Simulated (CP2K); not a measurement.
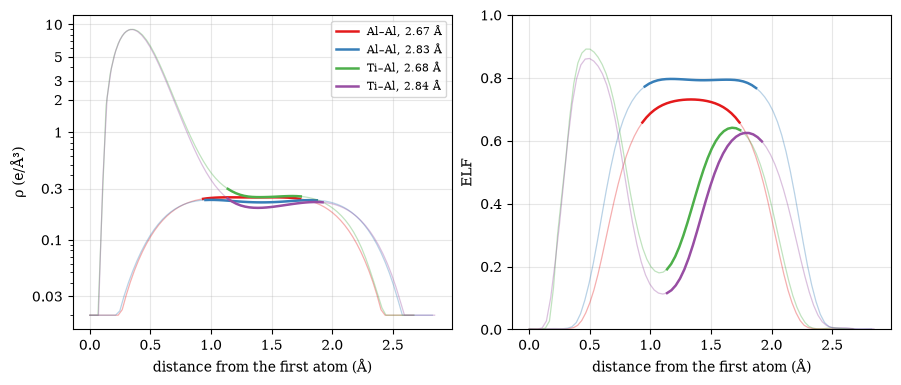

TiAl3 (slab). Valence charge density (pseudo) and ELF along straight lines between neighbouring atoms. Thin, pale parts lie inside the atomic spheres.

Not relaxed (largest force 0.9 eV/Å).

Method: CP2K 2026.2, Kohn-Sham DFT of a periodic cell, PBE, GTH-PBE with UZH-TZVP basis.

The density is the valence pseudo-density of a pseudopotential calculation; it isn't the true density close to the nuclei.

What can be read from the curves?

Answer. Al–Al (2.67 Å): ρ at the midpoint is about 0.25 e/Å³; the ELF peaks at about 0.75 between the atoms.
Al–Al (2.83 Å): the density is about 0.22 e/Å³ at the midpoint; the ELF peaks at about 0.80 between the atoms.
Ti–Al (2.68 Å): the density is about 0.25 e/Å³ at the midpoint; the ELF is about 0.40 at the midpoint.
Ti–Al (2.84 Å): ρ is about 0.2 e/Å³ halfway; the ELF is about 0.35 at the midpoint.

The CP2K run behind this took 89 s of wall time on 2 MPI ranks of Arm Neoverse N1. Launch command: `OMP_NUM_THREADS=1 mpirun -n 2 cp2k.psmp -i tial3_workfunction.inp -o tial3_workfunction.out`. The host was shared with other jobs, which can slow a run.
